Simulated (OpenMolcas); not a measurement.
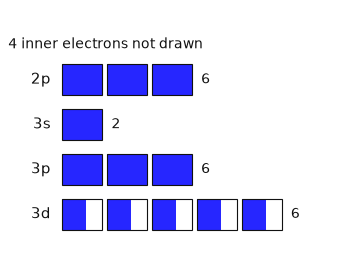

The outer shells of the leading configuration of the lowest level: a box for each of the 2l + 1 orbitals, shaded by the share of the shell that is filled, with the electron count at the right.

## Run report: Ni⁴⁺, multiconfigurational calculation (part 1 of 2)

Ni⁴⁺, among 3 point charges of −2.5 e at 1.66 Å, trigonal planar (D3h), whose field is part of the energies. Computed at this level: state-averaged CASSCF, active space 6 electrons in the shell 3d, basis ANO-RCC-VDZP, DKH2 scalar Hamiltonian, spin-orbit coupling by RASSI with atomic mean-field integrals (OpenMolcas).

## The input
```
&GATEWAY
Coord
1

Ni 0.0 0.0 0.0
Basis=ANO-RCC-VDZP
Group=NoSym
NoMove
AngMom=0.0 0.0 0.0
AMFI
XField
3 Angstrom 0
1.660000 0.000000 0.000000 -2.500000
-0.830000 1.437602 0.000000 -2.500000
-0.830000 -1.437602 0.000000 -2.500000
&SEWARD
&RASSCF
FileOrb=start.orb
Symmetry=1
Spin=5
nActEl=6 0 0
Inactive=9
Ras2=5
CIRoot=5 5 1
SDav=5
CIMx=300
Iter=120 100
PrWF=0.3
OrbListing=Nothing
MaxOrb=0
>>> COPY $Project.JobIph JOB001
&RASSCF
FileOrb=start.orb
Symmetry=1
Spin=3
nActEl=6 0 0
Inactive=9
Ras2=5
CIRoot=45 45 1
SDav=45
CIMx=300
Iter=120 100
PrWF=0.3
OrbListing=Nothing
MaxOrb=0
>>> COPY $Project.JobIph JOB002
&RASSCF
FileOrb=start.orb
Symmetry=1
Spin=1
nActEl=6 0 0
Inactive=9
Ras2=5
CIRoot=50 50 1
SDav=50
CIMx=300
Iter=120 100
PrWF=0.3
OrbListing=Nothing
MaxOrb=0
>>> COPY $Project.JobIph JOB003
&RASSI
NrOfJobIphs=3 5 45 50
1 2 3 4 5
1 2 3 4 5 6 7 8 9 10 11 12 13 14 15 16 17 18 19 20 21 22 23 24 25 26 27
28 29 30 31 32 33 34 35 36 37 38 39 40 41 42 43 44 45
1 2 3 4 5 6 7 8 9 10 11 12 13 14 15 16 17 18 19 20 21 22 23 24 25 26 27
28 29 30 31 32 33 34 35 36 37 38 39 40 41 42 43 44 45 46 47 48 49 50
IphNames
JOB001
JOB002
JOB003
EJob
SpinOrbit
DIPRint=1.0
SOCoupling=1000.0
Subsets=2
Property=9
'ANGMOM' 1 'ANGMOM' 2 'ANGMOM' 3 'MLTPL  1' 1 'MLTPL  1' 2 'MLTPL  1' 3
'AMFI' 1 'AMFI' 2 'AMFI' 3
SOProperty=3
'ANGMOM' 1 'ANGMOM' 2 'ANGMOM' 3
```

The file start.orb holds starting orbitals from an earlier step. A driver script formed the levels outside the program, from RASSI's spin-orbit matrix and the active-space energies, averaged over the components of each term or state.

Hardware: 1 thread of Arm Neoverse V1, 24 GiB of memory available, shared host.

Launched with:
```bash
OMP_NUM_THREADS=1 MOLCAS_MEM=1689 MOLCAS_PROJECT=a pymolcas a.inp > a.log  # once for each step of the input, in one work folder
```

## Log (extracts)
```
--- SEWARD ---
Basis set label: NI.ANO-RCC...5S4P2D1F.

      Electronic valence basis set:
      ------------------
      Associated Effective Charge  28.000000 au
      Associated Actual Charge     28.000000 au
      Nuclear Model: Point charge

      Shell  nPrim  nBasis  Cartesian Spherical Contaminant
         s      21       5        X
         p      15       4        X
         d      10       2                 X
         f       6       1                 X
                  Relativistic Douglas-Kroll-Hess integrals:
                    - DKH order of Hamiltonian: 2
                    - DKH order of Properties : 0
                  Atomic mean-field integrals
--- RASSCF ---
Wave function specifications:
      -----------------------------

      Number of closed shell electrons          18
      Number of electrons in active shells       6
      Max number of holes in RAS1 space          0
      Max nr of electrons in RAS3 space          0
      Number of inactive orbitals                9
      Number of active orbitals                  5
      Number of secondary orbitals              20
      Spin quantum number                      2.0
      State symmetry                             1
Orbital specifications:
      -----------------------

      Symmetry species                           1
                                                 a
      Frozen orbitals                            0
      Inactive orbitals                          9
      Active orbitals                            5
      RAS1 orbitals                              0
      RAS2 orbitals                              5
      RAS3 orbitals                              0
      Secondary orbitals                        20
      Deleted orbitals                           0
      Number of basis functions                 34
      Number of CSFs                             5
      Number of root(s) required                 5
      Iter CI   SX   CI       RASSCF       Energy    max ROT     max BLB   max BLB  Level Ln srch  Step   QN
          iter iter root      energy       change     param      element    value   shift minimum  type update
 Nr of preliminary CI iterations:   1
      Total energies have been shifted. Add                -1000.00 au
        1   1    7    0  -523.68985995    0.00E+00  -2.14E-01*  10  23 1  8.99E-01*  0.00   0.00    SX    NO
        2   1    7    0  -524.53028445   -8.40E-01* -4.78E-02    9  22 1  4.18E-01*  0.00   0.00    SX    NO
        3   1    7    0  -524.56762111   -3.73E-02*  3.60E-02    8  21 1 -1.09E-01*  0.00   0.00    SX    NO
        4   1    7    0  -524.57587973   -8.26E-03* -2.08E-02    9  22 1  8.28E-02*  0.00   0.00    SX    NO
        5   1    7    0  -524.57855253   -2.67E-03* -7.81E-03    8  21 1 -4.80E-02*  0.00   0.62    QN   YES
        6   1    6    0  -524.58026581   -1.71E-03* -4.41E-04    7  20 1 -1.73E-03*  0.00   1.05    QN   YES
        7   1    4    0  -524.58026956   -3.75E-06* -7.20E-06    9  22 1  7.99E-05   0.00   1.00    QN   YES
        8   1    3    0  -524.58026957   -2.47E-09   2.07E-06    9  22 1  9.93E-06   0.00   1.14    QN   YES
      Convergence after  8 iterations
        9   1    3    0  -524.58026957   -5.62E-11   2.07E-06   12  16 1  7.52E-07   0.00   1.14    QN   YES
      Natural orbitals and occupation numbers for root  1
      sym 1:   1.000000   1.000000   2.000000   1.000000   1.000000
      Natural orbitals and occupation numbers for root  2
      sym 1:   1.000000   1.000000   1.000000   2.000000   1.000000
      Natural orbitals and occupation numbers for root  3
      sym 1:   1.000000   2.000000   1.000000   1.000000   1.000000
::    RASSCF root number  1 Total energy:  -1524.61106810
::    RASSCF root number  2 Total energy:  -1524.59923359
::    RASSCF root number  3 Total energy:  -1524.59923359
::    RASSCF root number  4 Total energy:  -1524.54590627
::    RASSCF root number  5 Total energy:  -1524.54590627
--- RASSCF ---
Wave function specifications:
      -----------------------------

      Number of closed shell electrons          18
      Number of electrons in active shells       6
      Max number of holes in RAS1 space          0
      Max nr of electrons in RAS3 space          0
      Number of inactive orbitals                9
      Number of active orbitals                  5
      Number of secondary orbitals              20
      Spin quantum number                      1.0
      State symmetry                             1
Orbital specifications:
      -----------------------

      Symmetry species                           1
                                                 a
      Frozen orbitals                            0
      Inactive orbitals                          9
      Active orbitals                            5
      RAS1 orbitals                              0
      RAS2 orbitals                              5
      RAS3 orbitals                              0
      Secondary orbitals                        20
      Deleted orbitals                           0
      Number of basis functions                 34
      Number of CSFs                            45
      Number of root(s) required                45
      Iter CI   SX   CI       RASSCF       Energy    max ROT     max BLB   max BLB  Level Ln srch  Step   QN
          iter iter root      energy       change     param      element    value   shift minimum  type update
 Nr of preliminary CI iterations:   1
      Total energies have been shifted. Add                -1000.00 au
        1   1    7    0  -524.37765575    0.00E+00  -8.99E-03   10  23 1 -2.44E-02*  0.00   0.00    SX    NO
        2   1    7    0  -524.37830013   -6.44E-04* -3.95E-03    9  21 1 -1.99E-02*  0.00   0.00    SX    NO
        3   1    6    0  -524.37842778   -1.28E-04* -2.67E-03    9  21 1  9.94E-03*  0.00   0.00    SX    NO
        4   1    6    0  -524.37847477   -4.70E-05* -1.63E-03    8  20 1 -6.50E-03*  0.00   0.00    SX    NO
        5   1    6    0  -524.37849312   -1.84E-05* -6.28E-04    8  20 1  4.02E-03*  0.00   0.62    QN   YES
        6   1    4    0  -524.37850474   -1.16E-05*  1.44E-06    9  21 1  7.54E-06   0.00   1.00    QN   YES
        7   1    2    0  -524.37850474   -5.46E-11   1.42E-07    7  22 1 -2.14E-07   0.00   1.00    QN   YES
      Convergence after  7 iterations
        8   1    2    0  -524.37850474    1.14E-12   1.42E-07   12  16 1  3.83E-08   0.00   1.00    QN   YES
      Natural orbitals and occupation numbers for root  1
      sym 1:   0.852951   1.302294   1.689510   0.852951   1.302294
      Natural orbitals and occupation numbers for root  2
      sym 1:   0.853216   1.301579   1.690409   0.853216   1.301579
      Natural orbitals and occupation numbers for root  3
      sym 1:   0.393397   1.705698   1.060398   1.707900   1.132606
::    RASSCF root number  1 Total energy:  -1524.47148945
::    RASSCF root number  2 Total energy:  -1524.47147483
::    RASSCF root number  3 Total energy:  -1524.46747147
::    RASSCF root number  4 Total energy:  -1524.46747147
::    RASSCF root number  5 Total energy:  -1524.46729897
::    RASSCF root number  6 Total energy:  -1524.46729897
::    RASSCF root number  7 Total energy:  -1524.46470815
::    RASSCF root number  8 Total energy:  -1524.46470815
::    RASSCF root number  9 Total energy:  -1524.45600265
::    RASSCF root number 10 Total energy:  -1524.45600265
::    RASSCF root number 11 Total energy:  -1524.45518675
::    RASSCF root number 12 Total energy:  -1524.45518675
::    RASSCF root number 13 Total energy:  -1524.45488758
::    RASSCF root number 14 Total energy:  -1524.44903641
::    RASSCF root number 15 Total energy:  -1524.44903641
::    RASSCF root number 16 Total energy:  -1524.44478590
::    RASSCF root number 17 Total energy:  -1524.43512876
::    RASSCF root number 18 Total energy:  -1524.43512876
::    RASSCF root number 19 Total energy:  -1524.43045434
::    RASSCF root number 20 Total energy:  -1524.43037833
::    RASSCF root number 21 Total energy:  -1524.42987953
::    RASSCF root number 22 Total energy:  -1524.41857933
::    RASSCF root number 23 Total energy:  -1524.40590313
::    RASSCF root number 24 Total energy:  -1524.40590313
::    RASSCF root number 25 Total energy:  -1524.39863843
::    RASSCF root number 26 Total energy:  -1524.39863843
::    RASSCF root number 27 Total energy:  -1524.39732667
::    RASSCF root number 28 Total energy:  -1524.39732259
::    RASSCF root number 29 Total energy:  -1524.39240839
::    RASSCF root number 30 Total energy:  -1524.39240839
--- RASSCF ---
Wave function specifications:
      -----------------------------

      Number of closed shell electrons          18
      Number of electrons in active shells       6
      Max number of holes in RAS1 space          0
      Max nr of electrons in RAS3 space          0
      Number of inactive orbitals                9
      Number of active orbitals                  5
      Number of secondary orbitals              20
      Spin quantum number                      0.0
      State symmetry                             1
Orbital specifications:
      -----------------------

      Symmetry species                           1
                                                 a
      Frozen orbitals                            0
      Inactive orbitals                          9
      Active orbitals                            5
      RAS1 orbitals                              0
      RAS2 orbitals                              5
      RAS3 orbitals                              0
      Secondary orbitals                        20
      Deleted orbitals                           0
      Number of basis functions                 34
      Number of CSFs                            50
      Number of root(s) required                50
      Iter CI   SX   CI       RASSCF       Energy    max ROT     max BLB   max BLB  Level Ln srch  Step   QN
          iter iter root      energy       change     param      element    value   shift minimum  type update
 Nr of preliminary CI iterations:   1
      Total energies have been shifted. Add                -1000.00 au
        1   1    6    0  -524.27804698    0.00E+00  -4.21E-03   10  23 1 -1.09E-02*  0.00   0.00    SX    NO
        2   1    6    0  -524.27820803   -1.61E-04* -1.93E-03    8  20 1 -9.98E-03*  0.00   0.00    SX    NO
        3   1    6    0  -524.27823991   -3.19E-05* -1.30E-03    8  20 1  5.00E-03*  0.00   0.00    SX    NO
        4   1    6    0  -524.27825178   -1.19E-05* -8.00E-04    8  20 1 -3.28E-03*  0.00   0.00    SX    NO
        5   1    6    0  -524.27825642   -4.64E-06* -3.09E-04    8  20 1  2.03E-03*  0.00   0.62    QN   YES
        6   1    3    0  -524.27825940   -2.97E-06*  4.21E-07   10  23 1 -1.64E-06   0.00   1.00    QN   YES
        7   1    2    0  -524.27825940   -1.14E-12  -3.40E-08    7  22 1 -1.88E-07   0.00   0.44    QN   YES
      Convergence after  7 iterations
        8   1    2    0  -524.27825940   -3.18E-12  -3.40E-08    7  22 1 -1.86E-08   0.00   0.44    QN   YES
      Natural orbitals and occupation numbers for root  1
      sym 1:   0.999999   1.000003   1.999997   1.000003   0.999999
      Natural orbitals and occupation numbers for root  2
      sym 1:   1.000000   1.000000   2.000000   1.000000   1.000000
      Natural orbitals and occupation numbers for root  3
      sym 1:   1.000026   1.499991   0.996286   1.499989   1.003708
::    RASSCF root number  1 Total energy:  -1524.41304502
::    RASSCF root number  2 Total energy:  -1524.41304488
::    RASSCF root number  3 Total energy:  -1524.40155184
::    RASSCF root number  4 Total energy:  -1524.40155184
::    RASSCF root number  5 Total energy:  -1524.40003709
::    RASSCF root number  6 Total energy:  -1524.39659318
::    RASSCF root number  7 Total energy:  -1524.39659318
::    RASSCF root number  8 Total energy:  -1524.39215250
::    RASSCF root number  9 Total energy:  -1524.39215250
::    RASSCF root number 10 Total energy:  -1524.38991237
::    RASSCF root number 11 Total energy:  -1524.38991237
::    RASSCF root number 12 Total energy:  -1524.38667647
::    RASSCF root number 13 Total energy:  -1524.38663530
::    RASSCF root number 14 Total energy:  -1524.37447339
::    RASSCF root number 15 Total energy:  -1524.37438216
::    RASSCF root number 16 Total energy:  -1524.36803337
::    RASSCF root number 17 Total energy:  -1524.36803337
::    RASSCF root number 18 Total energy:  -1524.36592846
::    RASSCF root number 19 Total energy:  -1524.36592846
::    RASSCF root number 20 Total energy:  -1524.36539805
::    RASSCF root number 21 Total energy:  -1524.35984481
::    RASSCF root number 22 Total energy:  -1524.35984481
::    RASSCF root number 23 Total energy:  -1524.35850482
::    RASSCF root number 24 Total energy:  -1524.35388709
::    RASSCF root number 25 Total energy:  -1524.35388709
::    RASSCF root number 26 Total energy:  -1524.32016740
::    RASSCF root number 27 Total energy:  -1524.32014976
::    RASSCF root number 28 Total energy:  -1524.31774448
::    RASSCF root number 29 Total energy:  -1524.31774448
::    RASSCF root number 30 Total energy:  -1524.28173757
```

(Continued in part 2.) Outcome of the run: converged.

Time and hardware: the OpenMolcas run behind this took 23 s on one thread of Arm Neoverse V1. The machine was shared with other jobs.
